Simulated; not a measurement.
# SiH2O (singlet): the correlation ladder at distance Si1–O2 = 4.498 Å, cc-pVDZ

Aim: climb from Hartree-Fock through coupled cluster and multireference methods for SiH2O (singlet) at one geometry and basis, and see what each rung misses.

The runs use an electronic-structure code, Gaussian basis; cc-pVDZ, core rule «outside noble gas», up to 6 orbitals frozen.

Plan: UHF; CCSD(T) on RHF; CCSD(T) on UHF; BCCD(T) on RHF; CISD; CCSDT(Q) on RHF; CCSDT(Q) on UHF; CCSDTQ on RHF; CASSCF and MRCISD+Q, 2 electrons in 2 orbitals; CASSCF and NEVPT2, 2 electrons in 2 orbitals; CASSCF and MRCISD+Q, 12 electrons in 10 orbitals; CASSCF and NEVPT2, 12 electrons in 10 orbitals.

8 further runs of the same task are left out: 8 for a known fault of the program. Runs told in other sessions of the task aren't counted.

**1. The system**

The geometry derives from a PBE0/def2-TZVP stationary point (not a proven minimum). One bond is set to the value named and the two fragments are kept rigid.

4 atoms, charge 0, spin multiplicity 1.

Atoms are counted from 1 here; the program's logs count them from 0.

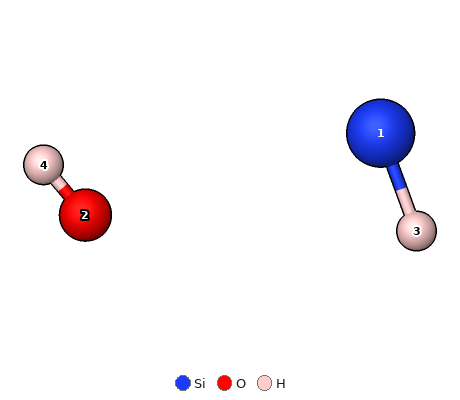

The structure; silicon blue, oxygen red, hydrogen pink; atoms are numbered from 1 in the order of the file.

In the tables R marks a restricted determinant and U an unrestricted one; 'valence' is the active space of 12 electrons in 10 orbitals; 'pair' is the active space of 2 electrons in 2 orbitals; energies count from the table's Hartree-Fock row.

**2. UHF**

Input file in.yaml:

```yaml
crystal:
  periodic: [false, false, false]
  atoms:
    - {symbol: Si, position_ang: [0.000000, -0.296018, 1.638953]}
    - {symbol: O, position_ang: [0.000000, 0.465628, -2.794093]}
    - {symbol: H, position_ang: [0.000000, 1.189123, 2.013462]}
    - {symbol: H, position_ang: [0.000000, -0.331891, -3.330027]}
basis:
  gaussian: {orbitals: cc-pVDZ}
magnetization: {spin_polarized: true, initial_magnetization: 0}
hamiltonian: {xc: hf}
output: {orbitals: {seedname: orbitals}}
```

Run with:

```
> dft run in.yaml --threads 1 --pin off --events-out ev --progress --plain --max-ram 2816MiB --backend cpu
```

Output:

```text
Functional definition: HF
  name "HF"
  cite "Fock, Z. Phys. 61, 126 (1930) doi:10.1007/BF01340294"
  parent pbe
  exchange = exact_x
  correlation = 0
405 factors; integrals over basis functions are off by at most 1.3e-3 eV
mean field evaluation 1: about -9916.9493 eV, gradient 3.4e1 eV
mean field evaluation 2: about -9916.9609 eV, gradient 3.4e1 eV
mean field evaluation 4: about -9919.1682 eV, gradient 2.4e1 eV
mean field evaluation 8: about -9922.3653 eV, gradient 6.9e0 eV
mean field evaluation 16: about -9922.5877 eV, gradient 1.6e-3 eV
mean field evaluation 32: about -9927.3623 eV, gradient 3.4e-1 eV
mean field evaluation 64: about -9917.6762 eV, gradient 2.0e1 eV
mean field evaluation 96: about -9927.3634 eV, gradient 1.2e-1 eV
mean field evaluation 128: about -9927.3768 eV, gradient 1.6e-2 eV
mean field evaluation 160: about -9927.2197 eV, gradient 2.9e0 eV
mean field evaluation 192: about -9923.6908 eV, gradient 8.2e0 eV
mean field evaluation 224: about -9923.7807 eV, gradient 8.1e0 eV
mean field evaluation 256: about -9927.3395 eV, gradient 8.1e-1 eV
mean field evaluation 288: about -9927.3667 eV, gradient 7.5e-1 eV
mean field evaluation 320: about -9919.1053 eV, gradient 1.3e1 eV
mean field evaluation 352: about -9925.0568 eV, gradient 6.4e-1 eV
mean field evaluation 384: about -9923.7338 eV, gradient 1.8e0 eV
mean field evaluation 416: about -9927.3409 eV, gradient 3.8e-1 eV
mean field evaluation 448: about -9922.4922 eV, gradient 3.9e0 eV
mean field -9927.38355476 eV, -364.8246166153 hartree, gradient 5.5e-6 eV, S^2 1.021241; 10 other end points of the search recorded, 0 dependent functions left out
reference -9927.38355476 eV, -364.8246166153 hartree; 12, 12 occupied and 30, 30 virtual orbitals, 405 factors
Total energy: -9927.38355476 eV, -364.8246166153 hartree
```

Wall time 1.6 s (1 thread of AMD EPYC 7R13, shared host).

From the report: ⟨S²⟩ of the determinant 1.021 (pure singlet: 0.00). The determinant of HF (⟨S²⟩ 1.02) is far from a pure spin state, so its energy mixes those of several spin states; that is harmless only where they are near-degenerate.

The unrestricted solution breaks the spin symmetry, so the restricted determinant is unstable here.

**3. CCSD(T) on RHF**

Edit in.yaml of step 2 so:

```diff
@@ -9,4 +9,3 @@
   gaussian: {orbitals: cc-pVDZ}
-magnetization: {spin_polarized: true, initial_magnetization: 0}
-hamiltonian: {xc: hf}
-output: {orbitals: {seedname: orbitals}}
+magnetization: {spin_polarized: false}
+correlation: {method: ccsd_t, electrons: outside_noble_gas}
```

The command is unchanged.

Output, cut to the lines that bear on the results:

```text
Functional definition: HF
  name "HF"
  cite "Fock, Z. Phys. 61, 126 (1930) doi:10.1007/BF01340294"
  parent pbe
[...]
405 factors; integrals over basis functions are off by at most 1.3e-3 eV
[...]
mean field -9922.58767098 eV, -364.6483711370 hartree, gradient 1.1e-6 eV, S^2 0.000000; 4 other end points of the search recorded, 0 dependent functions left out; unrestricted orbitals would lower it
[...]
determinant -9922.58767098 eV, -364.6483711370 hartree, with singles and doubles -9932.36478836 eV, -365.0076735737 hartree
determinant -9922.27465258 eV, -364.6368679232 hartree, with singles and doubles -9932.01917647 eV, -364.9949725710 hartree
determinant -9922.58767098 eV, -364.6483711370 hartree, with singles and doubles -9933.32266716 eV, -365.0428749701 hartree
determinant -9922.27465258 eV, -364.6368679232 hartree, with singles and doubles -9933.28420889 eV, -365.0414616549 hartree
[...]
unrestricted determinant -9927.38355476 eV, -364.8246166153 hartree, S^2 1.0212
6 core orbitals not correlated: weight in the atoms' cores, before any rotation towards them, 1.000 or more for the frozen orbitals, at most 0.000 for the correlated occupied ones
reference -9922.58767098 eV, -364.6483711370 hartree; 6, 6 occupied and 30, 30 virtual orbitals, 405 factors
second order -9.84643648 eV of doubles, -0.00000000 eV of singles
cycle   1  -8.29461276 eV  change    -1.3e0 eV  update   1.6e-1
[...]
cycle  23  -10.73499960 eV  change    5.3e-7 eV  update   2.4e-6
perturbative correction -2.81976191 eV, -0.1036243388 hartree
WARN: the results are in doubt because among natural orbitals full CI differs from the method by +0.517 eV
Total energy: -9936.14243248 eV, -365.1464994346 hartree
In doubt: among natural orbitals full CI differs from the method by +0.517 eV
```

Run time: 3.5 s. Hardware: 1 thread of AMD EPYC 7R13, shared host.

From the report: correlation -13.5548 eV; T1 0.134; largest double amplitude 0.91. Mind the lines of doubt at the end of the log.

**4. CCSD(T) on UHF**

Edit in.yaml of step 3 so:

```diff
@@ -9,3 +9,3 @@
   gaussian: {orbitals: cc-pVDZ}
-magnetization: {spin_polarized: false}
+magnetization: {spin_polarized: true, initial_magnetization: 0}
 correlation: {method: ccsd_t, electrons: outside_noble_gas}
```

Launched as before.

Output, cut to the lines that bear on the results:

```text
Functional definition: HF
  name "HF"
  cite "Fock, Z. Phys. 61, 126 (1930) doi:10.1007/BF01340294"
  parent pbe
[...]
405 factors; integrals over basis functions are off by at most 1.3e-3 eV
[...]
mean field -9927.38355476 eV, -364.8246166153 hartree, gradient 1.4e-6 eV, S^2 1.021241; 32 other end points of the search recorded, 0 dependent functions left out
determinant -9927.38355476 eV, -364.8246166153 hartree, with singles and doubles -9934.25701691 eV, -365.0772116900 hartree
determinant -9927.36670941 eV, -364.8239975601 hartree, with singles and doubles -9934.24017831 eV, -365.0765928832 hartree
determinant -9927.35010766 eV, -364.8233874569 hartree, with singles and doubles -9934.22773927 eV, -365.0761357567 hartree
determinant -9927.33880799 eV, -364.8229722018 hartree, with singles and doubles -9934.21694553 eV, -365.0757390942 hartree
[...]
determinant -9927.38355476 eV, -364.8246166153 hartree, with singles and doubles -9934.25704088 eV, -365.0772125712 hartree
determinant -9927.36670941 eV, -364.8239975601 hartree, with singles and doubles -9934.24007376 eV, -365.0765890410 hartree
determinant -9927.35010766 eV, -364.8233874569 hartree, with singles and doubles -9934.22762821 eV, -365.0761316753 hartree
determinant -9927.33880799 eV, -364.8229722018 hartree, with singles and doubles -9934.21680976 eV, -365.0757341047 hartree
6 core orbitals not correlated: weight in the atoms' cores, before any rotation towards them, 1.000 or more for the frozen orbitals, at most 0.000 for the correlated occupied ones
reference -9927.38355476 eV, -364.8246166153 hartree; 6, 6 occupied and 30, 30 virtual orbitals, 405 factors
second order -5.81238031 eV of doubles, -0.00000000 eV of singles
cycle   1  -6.87349236 eV  change   -6.2e-6 eV  update   3.0e-6
perturbative correction -0.09228325 eV, -0.0033913467 hartree
Total energy: -9934.34933037 eV, -365.0806041471 hartree
```

Run time: 11 s. Hardware: 1 thread of AMD EPYC 7R13, shared host.

From the report: ⟨S²⟩ of the determinant 1.021 (pure singlet: 0.00); correlation -6.9658 eV; T1 0.012; largest double amplitude 0.08. The determinant of CCSD(T) (⟨S²⟩ 1.02) is far from a pure spin state, so its energy mixes those of several spin states; high orders of coupled cluster remove much of that, low ones don't.

**5. BCCD(T) on RHF**

Edit in.yaml of step 4 so:

```diff
@@ -9,3 +9,3 @@
   gaussian: {orbitals: cc-pVDZ}
-magnetization: {spin_polarized: true, initial_magnetization: 0}
-correlation: {method: ccsd_t, electrons: outside_noble_gas}
+magnetization: {spin_polarized: false}
+correlation: {method: bccd_t, electrons: outside_noble_gas}
```

Same command.

Output, cut to the lines that bear on the results:

```text
Functional definition: HF
  name "HF"
  cite "Fock, Z. Phys. 61, 126 (1930) doi:10.1007/BF01340294"
  parent pbe
[...]
405 factors; integrals over basis functions are off by at most 1.3e-3 eV
[...]
mean field -9922.58767098 eV, -364.6483711370 hartree, gradient 1.1e-6 eV, S^2 0.000000; 4 other end points of the search recorded, 0 dependent functions left out; unrestricted orbitals would lower it
[...]
determinant -9922.58767098 eV, -364.6483711370 hartree, with singles and doubles -9932.36478836 eV, -365.0076735737 hartree
determinant -9922.27465258 eV, -364.6368679232 hartree, with singles and doubles -9932.01917647 eV, -364.9949725710 hartree
determinant -9922.58767098 eV, -364.6483711370 hartree, with singles and doubles -9933.32266716 eV, -365.0428749701 hartree
determinant -9922.27465258 eV, -364.6368679232 hartree, with singles and doubles -9933.28420889 eV, -365.0414616549 hartree
[...]
unrestricted determinant -9927.38355476 eV, -364.8246166153 hartree, S^2 1.0212
6 core orbitals not correlated: weight in the atoms' cores, before any rotation towards them, 1.000 or more for the frozen orbitals, at most 0.000 for the correlated occupied ones
reference -9922.58767098 eV, -364.6483711370 hartree; 6, 6 occupied and 30, 30 virtual orbitals, 405 factors
second order -9.84643648 eV of doubles, -0.00000000 eV of singles
cycle   1  -9.74806152 eV  change    9.9e-1 eV  update   4.2e-1
[...]
cycle  20  -10.76416977 eV  change   -3.8e-6 eV  update   2.1e-6
perturbative correction -1.26613461 eV, -0.0465295887 hartree
WARN: these amplitudes may be one of several solutions (largest doubles amplitude 0.73, level shift 8.42 eV)
Total energy: -9934.61797536 eV, -365.0904766687 hartree
```

Run time: 3.6 s. Hardware: 1 thread of AMD EPYC 7R13, shared host.

From the report: correlation -12.0303 eV; largest double amplitude 0.73. The report flags that the cluster equations may have other roots.

**6. CISD**

Edit in.yaml of step 5 so:

```diff
@@ -9,3 +9,2 @@
   gaussian: {orbitals: cc-pVDZ}
-magnetization: {spin_polarized: false}
-correlation: {method: bccd_t, electrons: outside_noble_gas}
+correlation: {active_space: {ras: {orbitals: [6, 0, 30], electrons: 12, max_holes: 2, max_particles: 2}, fixed_orbitals: true}}
```

Launched as before.

Output:

```text
Functional definition: HF
  name "HF"
  cite "Fock, Z. Phys. 61, 126 (1930) doi:10.1007/BF01340294"
  parent pbe
  exchange = exact_x
  correlation = 0
405 factors; integrals over basis functions are off by at most 1.3e-3 eV
mean field evaluation 1: about -9916.9609 eV, gradient 4.9e1 eV
mean field evaluation 2: about -9916.9614 eV, gradient 4.9e1 eV
mean field evaluation 4: about -9919.1710 eV, gradient 3.4e1 eV
mean field evaluation 8: about -9922.3774 eV, gradient 9.6e0 eV
mean field evaluation 16: about -9922.5877 eV, gradient 2.0e-4 eV
mean field evaluation 32: about -9922.5852 eV, gradient 2.3e-1 eV
mean field -9922.58767098 eV, -364.6483711370 hartree, gradient 1.1e-6 eV, S^2 0.000000; 4 other end points of the search recorded, 0 dependent functions left out
reference -9922.58767098 eV, -364.6483711370 hartree; 12, 12 occupied and 30, 30 virtual orbitals, 405 factors
state -9931.30818870 eV, -364.9688442523 hartree
Total energy: -9931.30818870 eV, -364.9688442523 hartree
```

Wall time 0.78 s (1 thread of AMD EPYC 7R13, shared host).

From the report: 24,391 determinants.

**7. CCSDT(Q) on RHF**

Edit in.yaml of step 6 so:

```diff
@@ -9,2 +9,3 @@
   gaussian: {orbitals: cc-pVDZ}
-correlation: {active_space: {ras: {orbitals: [6, 0, 30], electrons: 12, max_holes: 2, max_particles: 2}, fixed_orbitals: true}}
+magnetization: {spin_polarized: false}
+correlation: {method: ccsdt_q, electrons: outside_noble_gas}
```

The command is unchanged.

Output, cut to the lines that bear on the results:

```text
Functional definition: HF
  name "HF"
  cite "Fock, Z. Phys. 61, 126 (1930) doi:10.1007/BF01340294"
  parent pbe
[...]
696 factors; integrals over basis functions are off by at most 2.1e-7 eV
[...]
mean field -9922.58769783 eV, -364.6483721239 hartree, gradient 1.2e-6 eV, S^2 0.000000; 4 other end points of the search recorded, 0 dependent functions left out; unrestricted orbitals would lower it
[...]
determinant -9922.58769783 eV, -364.6483721239 hartree, with singles and doubles -9932.36483975 eV, -365.0076754622 hartree
determinant -9922.27467415 eV, -364.6368687158 hartree, with singles and doubles -9932.01921328 eV, -364.9949739235 hartree
determinant -9922.58769783 eV, -364.6483721239 hartree, with singles and doubles -9933.32272074 eV, -365.0428769394 hartree
determinant -9922.27467415 eV, -364.6368687158 hartree, with singles and doubles -9933.28424639 eV, -365.0414630330 hartree
[...]
unrestricted determinant -9927.38357578 eV, -364.8246173876 hartree, S^2 1.0212
6 core orbitals not correlated: weight in the atoms' cores, before any rotation towards them, 1.000 or more for the frozen orbitals, at most 0.000 for the correlated occupied ones
reference -9922.58769783 eV, -364.6483721239 hartree; 6, 6 occupied and 30, 30 virtual orbitals, 696 factors
second order -9.84649083 eV of doubles, -0.00000000 eV of singles
cycle   1  -8.29464044 eV  change    -1.3e0 eV  update   1.6e-1
[...]
cycle  41  -11.71797512 eV  change   -9.6e-8 eV  update   3.7e-7
perturbative correction -0.14844715 eV, -0.0054553320 hartree
WARN: these amplitudes may be one of several solutions (largest doubles amplitude 1.17, level shift 8.42 eV)
Total energy: -9934.45412010 eV, -365.0844550987 hartree
```

It took 17 s on 1 thread of AMD EPYC 7R13, shared host; peak memory 0.29 GiB.

From the report: correlation -11.8664 eV; T1 0.153; largest double amplitude 1.17. The report flags that the cluster equations may have other roots.

**8. CCSDT(Q) on UHF**

Edit in.yaml of step 7 so:

```diff
@@ -9,3 +9,3 @@
   gaussian: {orbitals: cc-pVDZ}
-magnetization: {spin_polarized: false}
+magnetization: {spin_polarized: true, initial_magnetization: 0}
 correlation: {method: ccsdt_q, electrons: outside_noble_gas}
```

Launched as before.

Output, cut to the lines that bear on the results:

```text
Functional definition: HF
  name "HF"
  cite "Fock, Z. Phys. 61, 126 (1930) doi:10.1007/BF01340294"
  parent pbe
[...]
696 factors; integrals over basis functions are off by at most 2.1e-7 eV
[...]
mean field -9927.38357578 eV, -364.8246173876 hartree, gradient 1.3e-6 eV, S^2 1.021240; 32 other end points of the search recorded, 0 dependent functions left out
determinant -9927.38357578 eV, -364.8246173876 hartree, with singles and doubles -9934.25705357 eV, -365.0772130374 hartree
determinant -9927.36672847 eV, -364.8239982605 hartree, with singles and doubles -9934.24021259 eV, -365.0765941429 hartree
determinant -9927.35013823 eV, -364.8233885805 hartree, with singles and doubles -9934.22778512 eV, -365.0761374418 hartree
determinant -9927.33882901 eV, -364.8229729742 hartree, with singles and doubles -9934.21698167 eV, -365.0757404224 hartree
[...]
determinant -9927.36672847 eV, -364.8239982605 hartree, with singles and doubles -9934.24010823 eV, -365.0765903076 hartree
determinant -9927.35013823 eV, -364.8233885805 hartree, with singles and doubles -9934.22767389 eV, -365.0761333542 hartree
determinant -9927.33882901 eV, -364.8229729742 hartree, with singles and doubles -9934.21684611 eV, -365.0757354406 hartree
6 core orbitals not correlated: weight in the atoms' cores, before any rotation towards them, 1.000 or more for the frozen orbitals, at most 0.000 for the correlated occupied ones
reference -9927.38357578 eV, -364.8246173876 hartree; 6, 6 occupied and 30, 30 virtual orbitals, 696 factors
second order -5.81241967 eV of doubles, -0.00000000 eV of singles
cycle   1  -6.54515656 eV  change   -7.3e-1 eV  update   7.1e-2
[...]
cycle  83  -6.98589218 eV  change   -1.1e-7 eV  update   1.2e-6
perturbative correction -0.00805356 eV, -0.0002959628 hartree
Total energy: -9934.37752152 eV, -365.0816401528 hartree
```

Run time: 52 s. Hardware: 1 thread of AMD EPYC 7R13, shared host; peak memory 0.41 GiB.

From the report: ⟨S²⟩ of the determinant 1.021 (pure singlet: 0.00); correlation -6.9939 eV; T1 0.012; largest double amplitude 0.09. The determinant of CCSDT(Q) (⟨S²⟩ 1.02) is far from a pure spin state, so its energy mixes those of several spin states; high orders of coupled cluster remove much of that, low ones don't.

**9. CCSDTQ on RHF**

Edit in.yaml of step 8 so:

```diff
@@ -9,3 +9,3 @@
   gaussian: {orbitals: cc-pVDZ}
-magnetization: {spin_polarized: true, initial_magnetization: 0}
-correlation: {method: ccsdt_q, electrons: outside_noble_gas}
+magnetization: {spin_polarized: false}
+correlation: {method: ccsdtq, electrons: outside_noble_gas}
```

Run with:

```
> dft run in.yaml --threads 2 --pin off --events-out ev --progress --plain --max-ram 16896MiB --backend cuda --devices 0, --max-vram 18GiB
```

Output, cut to the lines that bear on the results:

```text
Functional definition: HF
  name "HF"
  cite "Fock, Z. Phys. 61, 126 (1930) doi:10.1007/BF01340294"
  parent pbe
[...]
696 factors; integrals over basis functions are off by at most 2.1e-7 eV
[...]
mean field -9922.58769783 eV, -364.6483721239 hartree, gradient 1.2e-6 eV, S^2 0.000000; 4 other end points of the search recorded, 0 dependent functions left out; unrestricted orbitals would lower it
[...]
determinant -9922.58769783 eV, -364.6483721239 hartree, with singles and doubles -9932.36483734 eV, -365.0076753735 hartree
determinant -9922.27467415 eV, -364.6368687158 hartree, with singles and doubles -9932.01920826 eV, -364.9949737392 hartree
determinant -9922.58769783 eV, -364.6483721239 hartree, with singles and doubles -9933.32271435 eV, -365.0428767044 hartree
determinant -9922.27467415 eV, -364.6368687158 hartree, with singles and doubles -9933.28422925 eV, -365.0414624031 hartree
[...]
unrestricted determinant -9927.38357578 eV, -364.8246173876 hartree, S^2 1.0212
6 core orbitals not correlated: weight in the atoms' cores, before any rotation towards them, 1.000 or more for the frozen orbitals, at most 0.000 for the correlated occupied ones
reference -9922.58769783 eV, -364.6483721239 hartree; 6, 6 occupied and 30, 30 virtual orbitals, 696 factors
second order -9.84649083 eV of doubles, -0.00000000 eV of singles
cycle   1  -8.29464043 eV  change    -1.3e0 eV  update   1.6e-1
[...]
cycle 150  -11.76380204 eV  change   1.3e-11 eV  update   1.6e-7
WARN: these amplitudes may be one of several solutions (largest doubles amplitude 1.17, level shift 16.83 eV)
Total energy: -9934.35149987 eV, -365.0806838750 hartree
```

Wall time 84 s (1 × H100 (card shared with other runs) with 2 threads of AMD EPYC 7R13, shared host); peak host memory 0.85 GiB.

From the report: correlation -11.7638 eV; T1 0.156; largest double amplitude 1.17. The report flags that the cluster equations may have other roots.

**10. CASSCF and MRCISD+Q, 2 electrons in 2 orbitals**

Edit in.yaml of step 9 so:

```diff
@@ -9,3 +9,2 @@
   gaussian: {orbitals: cc-pVDZ}
-magnetization: {spin_polarized: false}
-correlation: {method: ccsdtq, electrons: outside_noble_gas}
+correlation: {method: fic_mrcisd_q, electrons: outside_noble_gas, active_space: {window: {electrons: 2, orbitals: 2}}}
```

Run with:

```
> dft run in.yaml --threads 1 --pin off --events-out ev --progress --plain --max-ram 2816MiB --backend cpu
```

Output, cut to the lines that bear on the results:

```text
Functional definition: HF
  name "HF"
  cite "Fock, Z. Phys. 61, 126 (1930) doi:10.1007/BF01340294"
  parent pbe
[...]
405 factors; integrals over basis functions are off by at most 1.3e-3 eV
[...]
mean field -9922.58767098 eV, -364.6483711370 hartree, gradient 1.1e-6 eV, S^2 0.000000; 4 other end points of the search recorded, 0 dependent functions left out; unrestricted orbitals would lower it
reference -9922.58767098 eV, -364.6483711370 hartree; 12, 12 occupied and 30, 30 virtual orbitals, 405 factors
state -9927.16657004 eV, -364.8166425737 hartree
contracted CI cycle   1: correlation 0.00000000 eV, 0.0000000000 hartree, residual 2.53e1 eV
contracted CI cycle   2: correlation -6.40357118 eV, -0.2353269005 hartree, residual 2.81e0 eV
contracted CI cycle   3: correlation -6.51992471 eV, -0.2396028138 hartree, residual 6.13e-1 eV
contracted CI cycle   4: correlation -6.52559367 eV, -0.2398111443 hartree, residual 1.63e-1 eV
contracted CI cycle   5: correlation -6.52600188 eV, -0.2398261457 hartree, residual 4.12e-2 eV
contracted CI cycle   6: correlation -6.52602797 eV, -0.2398271045 hartree, residual 1.07e-2 eV
contracted CI cycle   7: correlation -6.52602982 eV, -0.2398271723 hartree, residual 3.89e-3 eV
contracted CI cycle   8: correlation -6.52603010 eV, -0.2398271825 hartree, residual 1.56e-3 eV
contracted CI cycle   9: correlation -6.52603017 eV, -0.2398271853 hartree, residual 1.11e-3 eV
contracted CI cycle  10: correlation -6.52603020 eV, -0.2398271865 hartree, residual 5.92e-4 eV
state -9927.16657004 eV, -364.8166425737 hartree; corrected -9934.33488769 eV, -365.0800733886 hartree
Total energy: -9934.33488769 eV, -365.0800733886 hartree
```

Wall time 1.3 s (1 thread of AMD EPYC 7R13, shared host).

From the report: 4 determinants; active occupations 1.01, 0.99.

(Part 1 of 2 ends here.)
